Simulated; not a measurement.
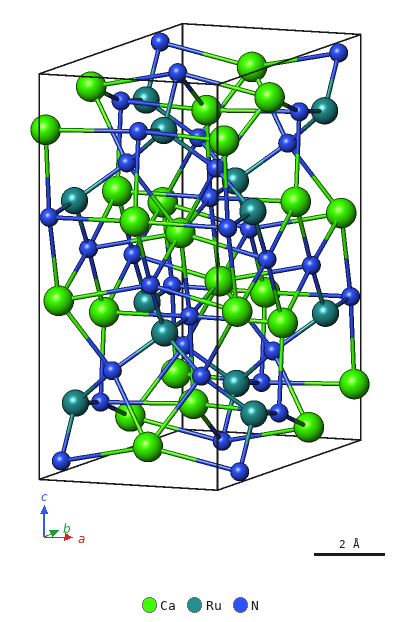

*The input geometry (ball-and-stick view of the cell 2 times as large as that of the calculation, set on its symmetry axes, seen slightly off an axis). An atom can appear more than once, as a periodic image.*

## Run report: Ca₂RuN₃, field-gradient calculation (part 1 of 3)

Ca₂RuN₃ (Cmce, 24 atoms in the cell), computed with DFT, PBE, plane waves, PAW, spin-polarised.

The structure derives from a Materials Project entry. Figures and captions count atoms from 1; the log counts them from 0 in places.

### Input file
```yaml
crystal:
  lattice:
    - [2.7922710551, -5.3952214274, 0.0]
    - [2.7922710551, 5.3952214274, 0.0]
    - [0.0, 0.0, 11.84792]
  atoms:
    - { symbol: Ca, position: [0.045631, 0.954369, 0.14367] }
    - { symbol: Ca, position: [0.954369, 0.045631, 0.85633] }
    - { symbol: Ca, position: [0.454369, 0.545631, 0.64367] }
    - { symbol: Ca, position: [0.545631, 0.454369, 0.35633] }
    - { symbol: Ca, position: [0.362993, 0.637007, 0.076433] }
    - { symbol: Ca, position: [0.637007, 0.362993, 0.923567] }
    - { symbol: Ca, position: [0.137007, 0.862993, 0.576433] }
    - { symbol: Ca, position: [0.862993, 0.137007, 0.423567] }
    - { symbol: Ru, position: [0.246683, 0.753317, 0.343123], spin: 2.0 }
    - { symbol: Ru, position: [0.753317, 0.246683, 0.656877], spin: 2.0 }
    - { symbol: Ru, position: [0.253317, 0.746683, 0.843123], spin: 2.0 }
    - { symbol: Ru, position: [0.746683, 0.253317, 0.156877], spin: 2.0 }
    - { symbol: "N", position: [0.345305, 0.654695, 0.473643] }
    - { symbol: "N", position: [0.654695, 0.345305, 0.526357] }
    - { symbol: "N", position: [0.154695, 0.845305, 0.973643] }
    - { symbol: "N", position: [0.845305, 0.154695, 0.026357] }
    - { symbol: "N", position: [0.071202, 0.928798, 0.362556] }
    - { symbol: "N", position: [0.928798, 0.071202, 0.637444] }
    - { symbol: "N", position: [0.428798, 0.571202, 0.862556] }
    - { symbol: "N", position: [0.571202, 0.428798, 0.137444] }
    - { symbol: "N", position: [0.050607, 0.449393, 0.25] }
    - { symbol: "N", position: [0.449393, 0.050607, 0.75] }
    - { symbol: "N", position: [0.949393, 0.550607, 0.75] }
    - { symbol: "N", position: [0.550607, 0.949393, 0.25] }
magnetization:
  spin_polarized: true
kpoints:
  mp_grid: { grid: [9, 9, 4], shift: [0.5, 0.5, 0.5] }
scf:
  occupations: { method: fermi_dirac, width: 0.05 }
hamiltonian:
  xc: pbe
  pseudopotentials: { kind: paw }
output:
  forces: true
  stress: true
  populations: true
  efg:
    quadrupole_moments_barn: { Ca: -0.0408, Ru: 0.079, "N": 0.02044 }
    contact_densities: true
  write_density: true
  write_potential: true
  elf: true
  volumetric_format: npy
```

Machine: 2 threads of Intel Xeon @ 2.50GHz (Skylake/Cascade Lake), 189 GiB of memory available, shared host.

Launched with:
```bash
dft run input.yaml --threads 2 --pin off --max-ram 5120MiB --backend cpu --events-out ev --progress --plain --runs-dir out
```

### Output
```
Ru: output.efg is read without spin–orbit coupling, which moves field gradients at and beside such atoms by some per cent and up to a factor of two; PAW files take it under magnetization.noncollinear and magnetization.spin_orbit
Engine: dft, x86_64-unknown-linux-gnu
Pseudopotentials: kind: paw
Pseudopotential: Ca, paw, valence charge 10, recommended cutoff 420 eV (normal), Ca.paw
Pseudopotential: Ru, paw, valence charge 16, recommended cutoff 420 eV (normal), Ru.paw
Pseudopotential: N, paw, valence charge 5, recommended cutoff 420 eV (normal), N.paw
Functional definition: PBE
  parameter kappa = 0.804
  parameter beta = 0.06672455060314922
  exchange = pbe_x(kappa = kappa, mu = beta*pi^2/3)
  correlation = pbe_c(beta = beta)
Crystal: 24 atoms, lattice volume = 356.976 Å³
Basis set: ecut = 420 eV, 6985 PW (Γ), exchange–correlation on 90×90×160 points (8 copies of the dense FFT grid, shifted against one another)
Bands: 130, of which v1, the nominal top of the filled ones, is band 102 counted from 1 (101 counted from 0)
Symmetry: 8 space group operations
Space group: Cmce (ITA 64), of the structure as read, at distance tolerance 7.1e-5 Å
Magnetic group: BNS 64.469 (UNI 567), of the structure as read, at distance tolerance 7.1e-5 Å
k-points: 50 of 324
Non-local potential: Ca, projectors of the file, l = 0: 3, l = 1: 2, l = 2: 2
Non-local potential: Ru, projectors of the file, l = 0: 3, l = 1: 2, l = 2: 2, l = 3: 1
Non-local potential: N, projectors of the file, l = 0: 2, l = 1: 2, l = 2: 1
PAW form: soft (Blöchl's): semilocal exchange-correlation on the pseudo side does not see the compensation charge
PAW one-centre angular grid: Ca, 110 points (default); XC on 64 Gauss nodes
PAW one-centre angular grid: Ru, 590 points (default); XC on 64 Gauss nodes
PAW one-centre angular grid: N, 110 points (default); XC on 64 Gauss nodes
Initial density: superposition of atomic densities (chi_scale 0.1, normalization cell, long waves kept (reshape's long-wave potential 0.10 eV rms))
Starting moments: Σ|m| = 8 μB on 4 of 24 sites
Initial wavefunctions: pseudopotential atomic-orbital guess
Functional: x = pbe(κ = 0.804, μ = 0.2195149727645171), c = pbe(β = 0.06672455060314922)
SCF iter   1: F=—  HF=-42680.186902 eV  |F-HF|=—  |Δ(HF+E_count)|=         —  Δρ=1.09e-1 (↑1.09e-1 ↓6.89e-2)  dr2=2.55e2  dr2_m=1.94e0  M=3.365 μB ∫|m|=4.310 μB  β_m=0.30  ethr=3.10e-3  ⟨swp⟩=12.2  Hψ=69977  notcnv=0  defer=1
Mixer restart at iter 1: flushing history
preconditioner: auto → Kerker (q_TF=auto, 2.485 Å⁻¹)  [metal: Δε(μ)=0.004 eV  Ē_g=8.385 eV  σ=0.050 eV  W_gap=0.02  n_scr=94 (ndim 8)  ℏωp=20.4 eV  f_vac=0.000  D(μ)=10.94/eV (n_scr^D=78)]
spin=Collinear: Kerker preconditioning applied to the charge; magnetization (m = ρ↑ − ρ↓) channel mixes plain (no charge-response kernel on spin).
SCF iter   2: F=—  HF=-42678.147718 eV  |F-HF|=—  |Δ(HF+E_count)|=    2.04e0  Δρ=5.77e-2 (↑5.77e-2 ↓2.54e-2)  dr2=5.63e1  dr2_m=1.95e0  M=1.525 μB ∫|m|=2.100 μB  β_m=0.40  ethr=3.10e-3  ⟨swp⟩=5.6  Hψ=32542  notcnv=0  defer=1252
SCF iter   3: F=—  HF=-42667.808744 eV  |F-HF|=—  |Δ(HF+E_count)|=    1.03e1  Δρ=2.13e-2 (↑2.13e-2 ↓1.88e-2)  dr2=6.93e0  dr2_m=5.53e-1  M=1.070 μB ∫|m|=1.271 μB  β_m=0.58  ethr=3.10e-3  ⟨swp⟩=8.3  Hψ=43275  notcnv=0  defer=1345
SCF iter   4: F=—  HF=-42667.277894 eV  |F-HF|=—  |Δ(HF+E_count)|=   5.31e-1  Δρ=1.16e-2 (↑7.29e-3 ↓1.16e-2)  dr2=1.90e0  dr2_m=3.75e-2  M=0.611 μB ∫|m|=0.675 μB  β_m=0.59  ethr=3.10e-3  ⟨swp⟩=5.6  Hψ=25508  notcnv=0  defer=1428
SCF iter   5: F=—  HF=-42667.780706 eV  |F-HF|=—  |Δ(HF+E_count)|=   5.03e-1  Δρ=5.12e-3 (↑4.36e-3 ↓5.12e-3)  dr2=4.95e-1  dr2_m=3.67e-3  M=0.431 μB ∫|m|=0.458 μB  β_m=0.68  ethr=9.32e-4  ⟨swp⟩=4.1  Hψ=20037  notcnv=0  defer=1433
SCF iter   6: F=—  HF=-42667.894347 eV  |F-HF|=—  |Δ(HF+E_count)|=   1.14e-1  Δρ=2.38e-3 (↑1.76e-3 ↓2.38e-3)  dr2=9.73e-2  dr2_m=2.42e-3  M=0.359 μB ∫|m|=0.379 μB  β_m=0.84  ethr=2.43e-4  ⟨swp⟩=4.5  Hψ=21842  notcnv=0  defer=1423
SCF iter   7: F=—  HF=-42667.891476 eV  |F-HF|=—  |Δ(HF+E_count)|=   2.87e-3  Δρ=1.17e-3 (↑1.17e-3 ↓1.01e-3)  dr2=1.53e-2  dr2_m=5.30e-4  M=0.212 μB ∫|m|=0.225 μB  β_m=0.79  ethr=4.77e-5  ⟨swp⟩=3.6  Hψ=21126  notcnv=0  defer=1417
SCF iter   8: F=—  HF=-42667.890580 eV  |F-HF|=—  |Δ(HF+E_count)|=   8.95e-4  Δρ=5.59e-4 (↑5.59e-4 ↓3.61e-4)  dr2=3.69e-3  dr2_m=2.22e-4  M=0.161 μB ∫|m|=0.171 μB  β_m=0.80  ethr=7.49e-6  ⟨swp⟩=2.1  Hψ=18203  notcnv=0  defer=1412
SCF iter   9: F=—  HF=-42667.891678 eV  |F-HF|=—  |Δ(HF+E_count)|=   1.10e-3  Δρ=3.23e-4 (↑3.11e-4 ↓3.23e-4)  dr2=1.43e-3  dr2_m=1.25e-4  M=0.118 μB ∫|m|=0.125 μB  β_m=0.79  ethr=1.81e-6  ⟨swp⟩=2.0  Hψ=17812  notcnv=0  defer=1411
SCF iter  10: F=—  HF=-42667.891677 eV  |F-HF|=—  |Δ(HF+E_count)|=   1.47e-6  Δρ=1.89e-4 (↑1.89e-4 ↓1.40e-4)  dr2=2.47e-4  dr2_m=5.78e-5  M=0.079 μB ∫|m|=0.084 μB  β_m=0.89  ethr=6.99e-7  ⟨swp⟩=2.0  Hψ=17920  notcnv=0  defer=1411
SCF iter  11: F=—  HF=-42667.891712 eV  |F-HF|=—  |Δ(HF+E_count)|=   3.48e-5  Δρ=1.03e-4 (↑7.07e-5 ↓1.03e-4)  dr2=7.91e-5  dr2_m=1.47e-5  M=0.038 μB ∫|m|=0.041 μB  β_m=0.95  ethr=1.21e-7  ⟨swp⟩=2.0  Hψ=18199  notcnv=0  defer=1411
SCF iter  12: F=—  HF=-42667.891828 eV  |F-HF|=—  |Δ(HF+E_count)|=   1.17e-4  Δρ=4.15e-5 (↑4.15e-5 ↓2.72e-5)  dr2=4.96e-6  dr2_m=3.31e-6  M=0.017 μB ∫|m|=0.018 μB  β_m=0.97  ethr=3.88e-8  ⟨swp⟩=2.2  Hψ=19824  notcnv=0  defer=1411
SCF iter  13: F=—  HF=-42667.891833 eV  |F-HF|=—  |Δ(HF+E_count)|=   4.28e-6  Δρ=1.97e-5 (↑1.20e-5 ↓1.97e-5)  dr2=1.71e-6  dr2_m=6.29e-7  M=0.007 μB ∫|m|=0.008 μB  β_m=0.99  ethr=2.43e-9  ⟨swp⟩=2.4  Hψ=23467  notcnv=0  defer=1411
SCF iter  14: F=—  HF=-42667.891833 eV  |F-HF|=—  |Δ(HF+E_count)|=   4.33e-7  Δρ=1.05e-5 (↑1.05e-5 ↓6.28e-6)  dr2=1.02e-6  dr2_m=9.37e-8  M=0.003 μB ∫|m|=0.003 μB  β_m=0.96  ethr=8.37e-10  ⟨swp⟩=2.1  Hψ=23150  notcnv=0  defer=1411
SCF iter  15: F=—  HF=-42667.891833 eV  |F-HF|=—  |Δ(HF+E_count)|=   6.37e-8  Δρ=3.86e-6 (↑2.91e-6 ↓3.86e-6)  dr2=1.29e-7  dr2_m=1.54e-8  M=0.001 μB ∫|m|=0.001 μB  β_m=0.98  ethr=5.01e-10  ⟨swp⟩=2.0  Hψ=18453  notcnv=0  defer=1411
SCF iter  16: F=—  HF=-42667.891833 eV  |F-HF|=—  |Δ(HF+E_count)|=   2.88e-8  Δρ=1.65e-6 (↑8.05e-7 ↓1.65e-6)  dr2=2.57e-8  dr2_m=1.36e-9  M=0.000 μB ∫|m|=0.000 μB  β_m=0.91  ethr=6.34e-11  ⟨swp⟩=2.0  Hψ=18462  notcnv=0  defer=1411
SCF iter  17: F=-42667.891833 eV  HF=-42667.891833 eV  |F-HF|=2.44e-9  |Δ(HF+E_count)|=   1.19e-9  Δρ=4.20e-7 (↑4.20e-7 ↓4.18e-7)  dr2=4.10e-9  dr2_m=5.69e-11  M=0.000 μB ∫|m|=0.000 μB  ethr=1.26e-11  ⟨swp⟩=19.3  Hψ=100169  notcnv=0
SCF 1 converged in 17 iterations: F = -42667.891833 eV  dr2 = 4.10e-9
  greatest PAW one-centre occupation: 0.998 electrons in one spin orbital (limit 2), on the Ru atom at site 11 (counted from 0), in its partial waves of l = 0
```

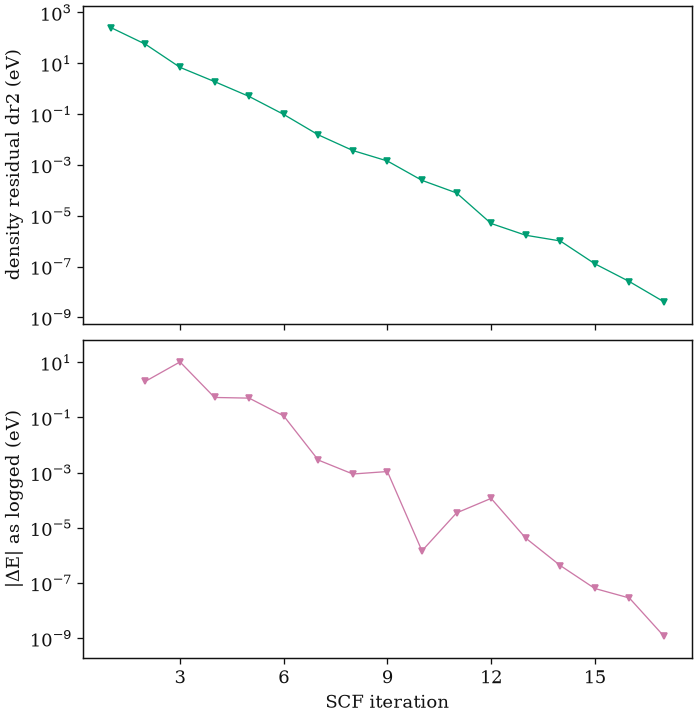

*Convergence of the self-consistent field: density residual dr2 and size of the energy change against the SCF iteration.*

The residual falls at every step.

```
WARN: the starting moments were not kept: the SCF closed with an absolute magnetisation of 1.0e-4 μB, where they sum to 8 μB in size (4 sites). That is at most 0.1 of that sum. Measured as dr2_m measures the in/out step, that magnetisation stands 7.4e-10 eV from none, at or under the dr2_threshold of 1.0e-7 eV: it is no larger than a step whose dr2_m would equal this threshold. The system may hold no moment; this SCF shows only that its start led to no more than that. To try another start: raise the starting moments (crystal.atoms[].spin, magnetization.per_species, magnetization.initial_magnetization, or on a non-collinear deck that types none of these the spinor_matrix: blocks that start its atoms; where the total moment is fixed, keep their sum and leave initial_magnetization as it is; typed ones take the place of any that the run laid by itself, positive ones on a crystal's lanthanoids without a Hubbard term where scf.initial_density.shell_occupations: [] is typed) or, if the notice of its spin-set hold's release reads "site moments contracting" or "site moments show no strong build", lengthen the hold (scf.mixing.spin_hold: { on: { confirm: 4 } }). Each may lead to a state that holds a moment. A second SCF, from the converged charge density, with the starting moments and any scf.initial_density.shell_occupations laid on it anew, would have followed, and was not run: the deck does not ask for one (magnetization.retry_lost_moments is false, the default). To let it run, set magnetization.retry_lost_moments: true and run the deck again, where that key's refused combinations let it; where memory then withholds it, that run's warning says so.
SCF converged after 17 iterations
Magnetization: 0.0001 μB (102.0000 up, 102.0000 down)
Absolute magnetization: 0.0001 μB (∫|ρ↑−ρ↓|, with the PAW one-centre terms)
Spin contamination: 0.0000 ħ² per cell (⟨S²⟩ above its minimum at these occupations)
Per-site moments (μB) at R_I (Å): [(1.794807983489615e-7, 0.9623765287134499), (1.7948079840118596e-7, 0.9623765287134499), (1.794807984909996e-7, 0.9623765287134503), (1.79480798563637e-7, 0.9623765287134499), (6.790809844474667e-9, 0.97353767803387), (6.790809816088527e-9, 0.97353767803387), (6.790809841546685e-9, 0.97353767803387), (6.7908098046501364e-9, 0.97353767803387), (9.071736958241687e-6, 0.7722746299120936), (9.071736958141996e-6, 0.7722746299120934), (9.071736958115296e-6, 0.7722746299120936), (9.0717369581486e-6, 0.7722746299120938), (2.422667376181223e-6, 0.7743353690322873), (2.4226673762130783e-6, 0.7743353690322878), (2.4226673763289642e-6, 0.7743353690322876), (2.42266737625694e-6, 0.7743353690322873), (5.277369009220152e-6, 0.7868290217718167), (5.277369009209334e-6, 0.7868290217718167), (5.277369009199261e-6, 0.7868290217718169), (5.277369009180448e-6, 0.7868290217718169), (9.275218262045306e-7, 0.7722746299120938), (9.275218262107001e-7, 0.7722746299120936), (9.275218262402328e-7, 0.7722746299120934), (9.275218261502007e-7, 0.7722746299120936)]
Free energy (F): -42667.891833 eV
Harris-Foulkes:  -42667.891833 eV  (|F-HF|=2.44e-9)
Internal energy: -42667.759602 eV  (E = F + TS)
E sigma→0 (E₀):  -42667.825717 eV
Entropy (-TS):   -0.132231 eV (-5.510 meV/atom)
Fermi energy:    10.655036 eV
--- Per-component energies (eV) ---
  E_band       = -1831.803728
  E_kinetic    = 5820.142556
  E_local      = -16633.176427  (includes V_loc(G=0)·N_el)
  E_nonlocal   = 2428.835926
  E_hartree    = 5705.383713
  E_xc         = -2577.477065
  E_vxc        = -3237.497894  (∫ρ·V_xc dr)
  E_paw        = -22228.328867  (= ΣΔE_a)
  E_vpaw       = -1620.873362  (= ΣTr[D̂ρ^β])
  E_aug_tail   = 0.000148  (compensation charges beyond the density's cutoff)
  E_ewald      = -15183.139586
  E_smearing   = -0.132231  (= −TS)
  E_closure    = 0.000000  (closes the sum)
  Σ components = -42667.891833   (vs F -42667.891833, Δ=0.00e0)
```

The run behind this (24 atoms in its input) needed 12 min of wall time on 2 threads of Intel Xeon at 2.5 GHz (Skylake/Cascade Lake). The machine was shared, so the time is rough. The program was a development build.
